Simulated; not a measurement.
# Monolayer Sc₂CCl₂: bands and energy distribution curves

A single sheet of Sc₂CCl₂, cut from the crystal (space group P3̄m1), with relaxed atoms (a = 3.335 Å in the plane). On the left, the states along lines of the zone; on the right, cuts at fixed wave vector, each scaled to its own maximum. Taken from an LDA calculation by the program (a plane-wave cutoff of 420 eV and 12 × 12 × 1 k-points). Zero is the highest filled state on the path.

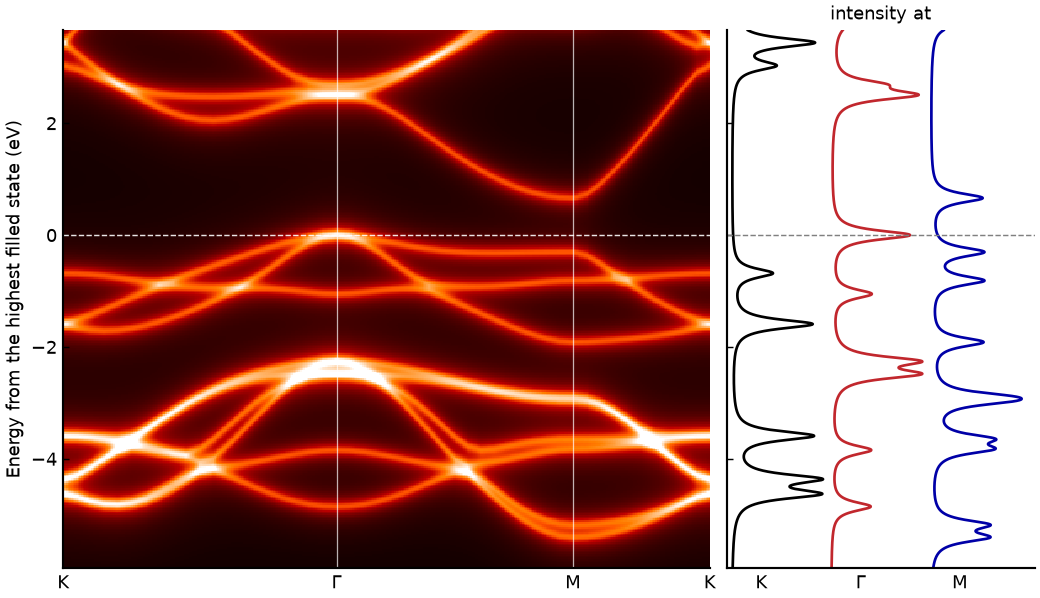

The highest filled state on the path lies at Γ, the lowest empty one at M: an indirect gap of 0.66 eV, with 0.97 eV for the smallest vertical step, at M. The curve at K has its uppermost filled peaks at −0.68 and −1.59 eV.

For this picture levels are drawn 200 meV wide (full width at half height), and joined by number between the computed points, so a crossing can look like a narrow gap; bright means much weight. The map holds no matrix elements and no lifetime beyond the drawn width, so a measured spectrum would differ in brightness. Photoemission itself sees only the part below zero. Whether Sc₂CCl₂ takes this crystal structure at room conditions isn't tested here. Gaps from this functional are too small as a rule. Spin–orbit coupling is left out.

Run time: 2.5 s on 8 threads of Arm Neoverse V2, shared host (SCF, states at listed k-points, fields at the nuclei and DOS, LDA, Sc2CCl2, 5 atoms, k-mesh 12×12×1, cutoff 420 eV).
